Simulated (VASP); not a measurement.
# A VASP study of InSe (AM05): structure first, properties next, part 7 of 9

Aim: relax InSe, then compute properties on the relaxed cell. The start is a computed cell from the Materials Project.

VASP 6.6.1, plane waves and PAW; the level of theory is named at each step.

Still holding for the runs below: Spin-orbit coupling is off here; with elements this heavy it splits and shifts levels by tenths of an eV or more.

So far, least gap on mesh and path (eV): step 5 (band structure (AM05)) 1.07; step 10 (bands along the symmetry lines (AM05 + SOC)) 1.04.

## (11) A semilocal run for the hybrid's start

This step: AM05; plane waves and PAW (In_d, Se) (VASP 6.6.1).

A hybrid converges badly from random orbitals, so a cheap semilocal run writes a WAVECAR on the same mesh first.

The input, INCAR:

```
SYSTEM = InSe
PREC = Accurate
ENCUT = 400
EDIFF = 1E-05
NELM = 100
ISMEAR = 0
SIGMA = 0.05
LREAL = .FALSE.
ALGO = Normal
GGA = AM
NBANDS = 47
LORBIT = 11
LWAVE = .TRUE.
LCHARG = .FALSE.
KPAR = 2
NCORE = 2
```

The input, POSCAR:

```
InSe
1.0
    4.0216397993      0.0000000000      0.0000000000
   -2.0108198997      3.4828422311      0.0000000000
    0.0000000000      0.0000000000     18.9807636430
In Se
4 4
Direct
    0.0000000000      0.0000000000      0.5732770404
    0.0000000000      0.0000000000      0.4267229596
    0.3333333300      0.6666666700      0.9266888843
    0.3333333300      0.6666666700      0.0733111157
    0.6666666700      0.3333333300      0.8596825362
    0.6666666700      0.3333333300      0.1403174638
    0.3333333300      0.6666666700      0.6402509631
    0.3333333300      0.6666666700      0.3597490369
```

The input, KPOINTS:

```
Automatic mesh
0
Gamma
4 4 1
0 0 0
```

PAW data sets: In_d and Se (PBE family, release 64).

The run is started by

```sh
> mpirun -np 4 vasp_std
```

Log:

```text
[... set-up lines as in an earlier step ...]
 entering main loop
       N       E                     dE             d eps       ncg     rms          rms(c)
DAV:   1     0.710416842832E+03    0.71042E+03   -0.29523E+04   376   0.145E+03
DAV:   2     0.767510568195E+02   -0.63367E+03   -0.61409E+03   383   0.405E+02
DAV:   3    -0.234623454074E+02   -0.10021E+03   -0.97530E+02   457   0.183E+02
DAV:   4    -0.297565236425E+02   -0.62942E+01   -0.62512E+01   440   0.467E+01
DAV:   5    -0.300332469875E+02   -0.27672E+00   -0.27666E+00   490   0.942E+00    0.952E+00
DAV:   6    -0.290945877615E+02    0.93866E+00   -0.16158E+00   497   0.170E+01    0.559E+00
DAV:   7    -0.290585438926E+02    0.36044E-01   -0.10949E+00   546   0.604E+00    0.135E+00
DAV:   8    -0.290499031087E+02    0.86408E-02   -0.11418E-01   545   0.336E+00    0.100E+00
DAV:   9    -0.290536662429E+02   -0.37631E-02   -0.19398E-02   426   0.546E-01    0.397E-01
DAV:  10    -0.290548337074E+02   -0.11675E-02   -0.19717E-03   561   0.376E-01    0.176E-01
DAV:  11    -0.290555084520E+02   -0.67474E-03   -0.12608E-03   457   0.218E-01    0.421E-02
DAV:  12    -0.290555230626E+02   -0.14611E-04   -0.95350E-05   448   0.679E-02    0.424E-02
DAV:  13    -0.290555552343E+02   -0.32172E-04   -0.43186E-05   337   0.283E-02    0.115E-02
DAV:  14    -0.290555582832E+02   -0.30489E-05   -0.53275E-06   304   0.262E-02
   1 F= -.29055558E+02 E0= -.29055558E+02  d E =-.196050E-11
 writing wavefunctions
```

The job ended after 8.8 s (4 MPI ranks of Intel Xeon 6975P-C (Granite Rapids), shared host; peak memory 0.81 GiB).

From OUTCAR (step 11):

```text
   k-points           NKPTS =      4   k-points in BZ     NKDIM =      4   number of bands    NBANDS=     47

   NELECT =      76.0000    total number of electrons

 E-fermi :   2.6967

 k-point     1 :       0.0000    0.0000    0.0000
  band No.  band energies     occupation
    ...
     34       1.7471      2.00000
     35       1.7667      2.00000
     36       1.7667      2.00000
     37       1.8509      2.00000
     38       2.4696      2.00000
     39       3.5380      0.00000
     40       4.0820      0.00000
     41       4.9340      0.00000
     42       4.9827      0.00000
     43       7.1884      0.00000
    ...

  Total        0.4917213      0.4917213      0.0568656     -0.0000000     -0.0000000      0.0000000
  in kB        2.9633225      2.9633225      0.3426965     -0.0000000     -0.0000000      0.0000000
  external PRESSURE =       2.0897805 kB  Pullay stress =       0.0000000 kB

 POSITION                                       TOTAL-FORCE (eV/Angst)
 -----------------------------------------------------------------------------------
      0.00000      0.00000     10.88124        -0.000000      0.000000      0.001392
      0.00000      0.00000      8.09953        -0.000000      0.000000     -0.001392
     -0.00000      2.32189     17.58926         0.000000      0.000000      0.000858
     -0.00000      2.32189      1.39150         0.000000      0.000000     -0.000858
      2.01082      1.16095     16.31743         0.000000      0.000000      0.008155
      2.01082      1.16095      2.66333         0.000000     -0.000000     -0.008155
     -0.00000      2.32189     12.15245        -0.000000     -0.000000     -0.003284
     -0.00000      2.32189      6.82831        -0.000000     -0.000000      0.003284
 -----------------------------------------------------------------------------------
    total drift:                                0.000017     -0.000010      0.000000

  FREE ENERGIE OF THE ION-ELECTRON SYSTEM (eV)
  ---------------------------------------------------
  free  energy   TOTEN  =       -29.0555582832 eV

  energy  without entropy=      -29.0555582832  energy(sigma->0) =      -29.05555828

[... 6 parts as in an earlier step ...]

[... 8 further parts left out ...]
```

A gap read on the k-mesh alone can miss the band edges.

Numbers from this step:

| Quantity | Value |
| --- | --- |
| SCF cycles | 14 |
| bands | 47 |
| irreducible k-points | 4 |
| free energy (TOTEN) | -29.06 eV |
| Fermi energy | 2.697 eV |
| pressure | 0.2090 GPa |
| gap on the k-mesh | 1.068 eV |
| least direct gap on the k-mesh | 1.068 eV |

## (12) Bands along the symmetry lines (HSE06)

This step: HSE06; plane waves and PAW (In_d, Se) (VASP 6.6.1).

HSE06 mixes in a quarter of exact exchange at short range, at far higher cost; in semiconductors this cures much of the gap error, while metals seldom gain.

The input, INCAR:

```
SYSTEM = InSe
PREC = Accurate
ENCUT = 400
EDIFF = 1E-06
NELM = 100
ISMEAR = 0
SIGMA = 0.05
LREAL = .FALSE.
ALGO = Normal
LHFCALC = .TRUE.
AEXX = 0.25
GGA = PE
HFSCREEN = 0.2
LASPH = .TRUE.
NBANDS = 47
PRECFOCK = Fast
LORBIT = 11
LWAVE = .FALSE.
LCHARG = .FALSE.
KPAR = 2
```

POSCAR is that of step 11.

KPOINTS is that of step 11.

The input, KPOINTS_OPT:

```
Line mode
6
Line-mode
Reciprocal
  0.00000000   0.00000000   0.00000000 GAMMA
  0.50000000   0.00000000   0.00000000 M

  0.50000000   0.00000000   0.00000000 M
  0.33333333   0.33333333   0.00000000 K

  0.33333333   0.33333333   0.00000000 K
  0.00000000   0.00000000   0.00000000 GAMMA

  0.00000000   0.00000000   0.00000000 GAMMA
  0.00000000   0.00000000   0.50000000 A

  0.00000000   0.00000000   0.50000000 A
  0.50000000   0.00000000   0.50000000 L

  0.50000000   0.00000000   0.50000000 L
  0.33333333   0.33333333   0.50000000 H

  0.33333333   0.33333333   0.50000000 H
  0.00000000   0.00000000   0.50000000 A

  0.50000000   0.00000000   0.50000000 L
  0.50000000   0.00000000   0.00000000 M

  0.33333333   0.33333333   0.00000000 K
  0.33333333   0.33333333   0.50000000 H
```

The WAVECAR or CHGCAR of an earlier step is read.

The run is started by

```sh
> mpirun -np 4 vasp_std
```

Log:

```text
[banner, memory and clock lines left out]
running    4 mpi-ranks, on    1 nodes
 distrk:  each k-point on    2 cores,    2 groups
 distr:  one band on    1 cores,    2 groups

 POSCAR found type information on POSCAR InSe
 POSCAR found :  2 types and       8 ions
 LDA part: xc-table for (Slater+PW92), standard interpolation
 [... a notice as in an earlier step ...]

 found WAVECAR, reading the header
  number of bands has changed, file:    47 present:    48
  trying to continue reading WAVECAR, but it might fail
 POSCAR, INCAR and KPOINTS ok, starting setup
 FFT: planning ... GRIDC
 FFT: planning ... GRID_SOFT
 FFT: planning ... GRID
 reading WAVECAR
 random initialization beyond band           47
 the WAVECAR file was read successfully
 initial charge from wavefunction
 entering main loop
       N       E                     dE             d eps       ncg     rms          rms(c)
DAV:   1    -0.343927346444E+02   -0.34393E+02   -0.24108E+00   480   0.142E+01    0.603E+00
DAV:   2    -0.344247743235E+02   -0.32040E-01   -0.32955E-01   424   0.291E+00    0.621E+00
DAV:   3    -0.344159798298E+02    0.87945E-02   -0.40879E-02   560   0.126E+00    0.565E+00
DAV:   4    -0.344146962019E+02    0.12836E-02   -0.73332E-03   472   0.485E-01    0.362E+00
DAV:   5    -0.344144015499E+02    0.29465E-03   -0.10253E-03   496   0.225E-01    0.218E+00
DAV:   6    -0.344141853819E+02    0.21617E-03   -0.20120E-04   560   0.102E-01    0.132E+00
DAV:   7    -0.344141315901E+02    0.53792E-04   -0.11092E-04   536   0.451E-02    0.804E-01
DAV:   8    -0.344141234737E+02    0.81164E-05   -0.25350E-05   424   0.195E-02    0.491E-01
DAV:   9    -0.344141248519E+02   -0.13782E-05   -0.78415E-06   376   0.126E-02    0.298E-01
DAV:  10    -0.344141281847E+02   -0.33329E-05   -0.37790E-06   376   0.991E-03    0.181E-01
DAV:  11    -0.344141310217E+02   -0.28370E-05   -0.15982E-06   344   0.596E-03    0.110E-01
DAV:  12    -0.344141329879E+02   -0.19662E-05   -0.64367E-07   296   0.450E-03    0.661E-02
DAV:  13    -0.344141341795E+02   -0.11916E-05   -0.36763E-07   256   0.304E-03    0.400E-02
DAV:  14    -0.344141349043E+02   -0.72474E-06   -0.19587E-07   240   0.248E-03
   1 F= -.34414135E+02 E0= -.34414135E+02  d E =-.677420E-16
 Start KPOINTS_OPT (optional k-point list driver)
k-point batch [1-4\54]
       N       E                     dE             ncg
DAV:   1     0.912171925075E+03   -0.86950E+03      384
DAV:   2    -0.208158344500E+04   -0.29938E+04      392
DAV:   3    -0.256626046785E+04   -0.48468E+03      464
DAV:   4    -0.260904544766E+04   -0.42785E+02      464
DAV:   5    -0.261055433409E+04   -0.15089E+01      496
DAV:   6    -0.261062110929E+04   -0.66775E-01      600
DAV:   7    -0.261062230436E+04   -0.11951E-02      568
DAV:   8    -0.261062233127E+04   -0.26916E-04      584
DAV:   9    -0.261062233186E+04   -0.58728E-06      336
[...]
k-point batch [53-54\54]
       N       E                     dE             ncg
DAV:   1     0.476457602803E+04   -0.40459E+04      192
DAV:   2     0.330306908678E+04   -0.14615E+04      200
DAV:   3     0.308845246738E+04   -0.21462E+03      208
DAV:   4     0.307267397364E+04   -0.15778E+02      224
DAV:   5     0.307195557191E+04   -0.71840E+00      256
DAV:   6     0.307192873838E+04   -0.26834E-01      296
DAV:   7     0.307192828828E+04   -0.45010E-03      296
DAV:   8     0.307192827810E+04   -0.10185E-04      296
DAV:   9     0.307192827782E+04   -0.27486E-06      160
```

Elapsed: 31 min, on 4 MPI ranks; peak memory 1.6 GiB.

OUTCAR, selected parts (step 12):

```text
   k-points           NKPTS =      4   k-points in BZ     NKDIM =     16   number of bands    NBANDS=     48

   NELECT =      76.0000    total number of electrons

  exchange ACFDT corr.  =         0.00000000  see jH, gK, PRB 81, 115126

 E-fermi :   2.2971

 k-point     1 :       0.0000    0.0000    0.0000
  band No.  band energies     occupation
    ...
     34       1.1898      2.00000
     35       1.2108      2.00000
     36       1.2108      2.00000
     37       1.3807      2.00000
     38       2.0192      2.00000
     39       3.8905      0.00000
     40       4.4665      0.00000
     41       5.3564      0.00000
     42       5.4293      0.00000
     43       7.6757      0.00000
    ...

 POSITION                                       TOTAL-FORCE (eV/Angst)
 -----------------------------------------------------------------------------------
      0.00000      0.00000     10.88124        -0.000000     -0.000000      0.150176
      0.00000      0.00000      8.09953        -0.000000     -0.000000     -0.150176
     -0.00000      2.32189     17.58926         0.000000      0.000000     -0.147643
     -0.00000      2.32189      1.39150        -0.000000      0.000000      0.147643
      2.01082      1.16095     16.31743         0.000000     -0.000000      0.059697
      2.01082      1.16095      2.66333         0.000000     -0.000000     -0.059697
     -0.00000      2.32189     12.15245        -0.000000     -0.000000     -0.054408
     -0.00000      2.32189      6.82831        -0.000000      0.000000      0.054408
 -----------------------------------------------------------------------------------
    total drift:                                0.000014     -0.000007     -0.000007

  FREE ENERGIE OF THE ION-ELECTRON SYSTEM (eV)
  ---------------------------------------------------
  free  energy   TOTEN  =       -34.4141349043 eV

  energy  without entropy=      -34.4141349043  energy(sigma->0) =      -34.41413490

[... 7 parts as in an earlier step ...]

[... 7 further parts left out ...]
```

The k-mesh is coarse for exact exchange; levels may shift by about 0.1 eV on a finer one.

This step gave:

* bands: 48
* free energy (TOTEN): -34.41 eV
* Fermi energy: 2.297 eV
* least gap on mesh and path: 1.871 eV
* least direct gap on mesh and path: 1.871 eV

The electronic bands at the labelled points (eV, zero at the valence-band top; v1 is the highest filled band, c1 the lowest empty one):

```csv
point,v4,v3,v2,v1,c1,c2,c3,c4
Γ,-0.81,-0.81,-0.64,0.00,1.87,2.45,3.34,3.41
M,-1.88,-1.84,-1.32,-1.24,2.60,2.75,2.83,2.98
K,-1.78,-1.77,-1.44,-1.43,2.91,2.92,3.80,3.82
Γ,-0.81,-0.81,-0.64,0.00,1.87,2.45,3.34,3.41
A,-0.82,-0.82,-0.34,-0.34,2.17,2.18,3.38,3.38
L,-1.86,-1.85,-1.28,-1.27,2.60,2.63,2.93,2.99
H,-1.80,-1.77,-1.44,-1.41,2.91,2.92,3.79,3.83
A,-0.82,-0.82,-0.34,-0.34,2.17,2.18,3.38,3.38
jump to L,-1.86,-1.85,-1.28,-1.27,2.60,2.63,2.93,2.99
M,-1.88,-1.84,-1.32,-1.24,2.60,2.75,2.83,2.98
jump to K,-1.78,-1.77,-1.44,-1.43,2.91,2.92,3.80,3.82
H,-1.80,-1.77,-1.44,-1.41,2.91,2.92,3.79,3.83
```

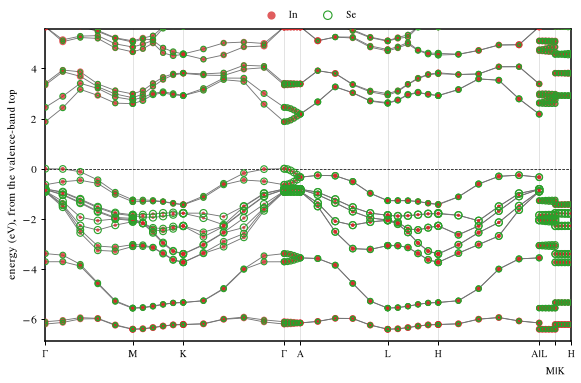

Electronic bands along the path; dots are coloured as in the legend, and their area grows with the weight.

Force by atom:

```csv
atom,x (eV/Å),y (eV/Å),z (eV/Å),size
In1,0.000,0.000,0.150,0.150
In2,0.000,0.000,-0.150,0.150
In3,0.000,0.000,-0.148,0.148
In4,0.000,0.000,0.148,0.148
Se5,0.000,0.000,0.060,0.060
Se6,0.000,0.000,-0.060,0.060
Se7,0.000,0.000,-0.054,0.054
Se8,0.000,0.000,0.054,0.054
```

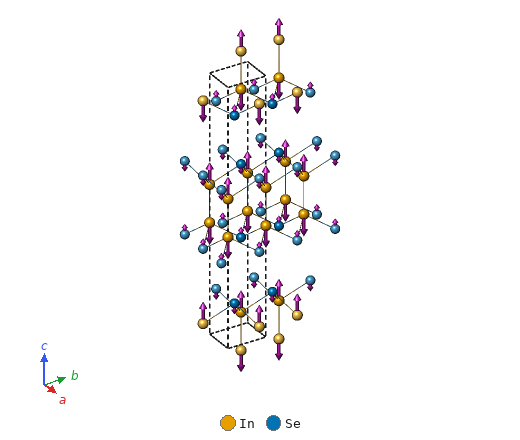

Force as arrows, the longest 0.150 eV/Å. 1×2×1 cells are drawn. Some periodic images of atoms are drawn too.

The gap moves by +0.80 eV against AM05, which ran on another mesh.

(Part 7 of 9 ends here.)

[Lines on the potential files, build, host, timing and source positions are cut from VASP's logs without a mark.]

[Logs are printed without paths, hosts, clocks, repeated set-up lines and the standing remarks that a program may print on its own settings, such as how far it seeks lower states.]

[Hosts, paths, dates, database ids (printed as entryN), source tags and the programs' standing remarks are cut or masked in the printed files.]

[A measured line is paired with the nearest computed mode of its activity, which favours agreement.]

[In band tables of VASP the shares of atoms and orbitals are scaled to a sum of 1 inside the atoms' spheres.]
